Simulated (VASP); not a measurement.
# Neighbours in GdZn, shell by shell

GdZn (space group Pm3̄m, No. 221); a = 3.602 Å. This is the relaxed structure, by PBE in VASP.

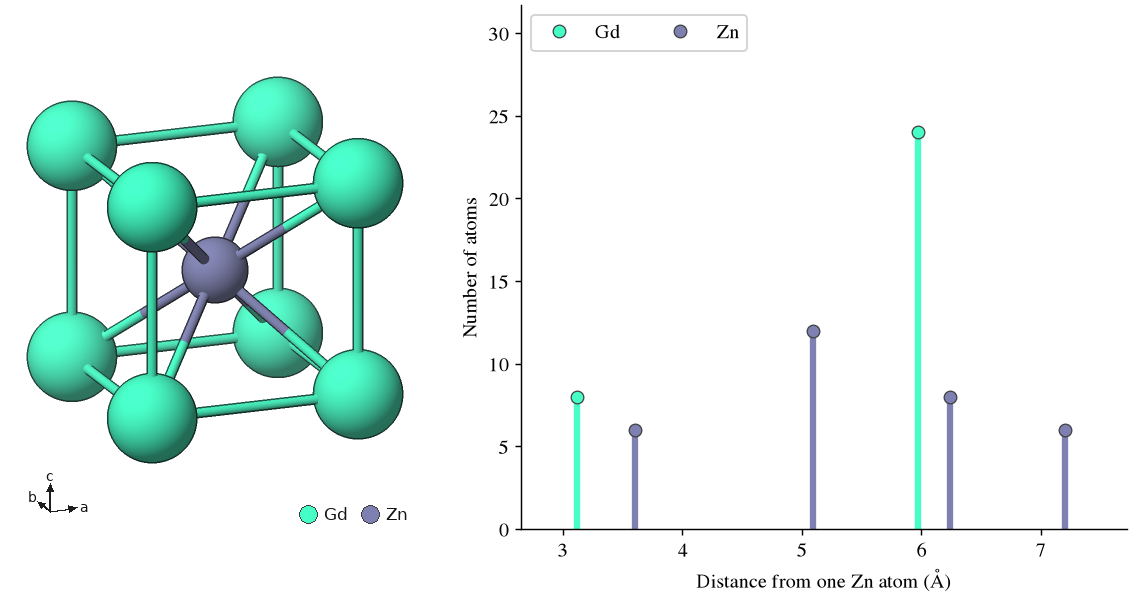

Counting outward from one Zn, the atoms come in shells: 8 Gd at 3.12 Å, 6 Zn at 3.60 Å, 12 Zn at 5.09 Å and 24 Gd at 5.97 Å. These are the distances at which a pair distribution function of the crystal peaks. The nearest other Zn atoms lie 3.60 Å away, 1.15 times as far as the first shell.

```
distance (Å)  element  atoms
       3.119       Gd      8
       3.602       Zn      6
       5.093       Zn     12
       5.973       Gd     24
       6.238       Zn      8
       7.203       Zn      6
```

Cost of the run (VASP, cell relaxation, PBE, spin-polarised, GdZn, 2 atoms, k-mesh 12×12×12, cutoff 450 eV): 3.1 min of wall time on 4 MPI ranks of AMD EPYC 7R43 (Zen 3), shared host.
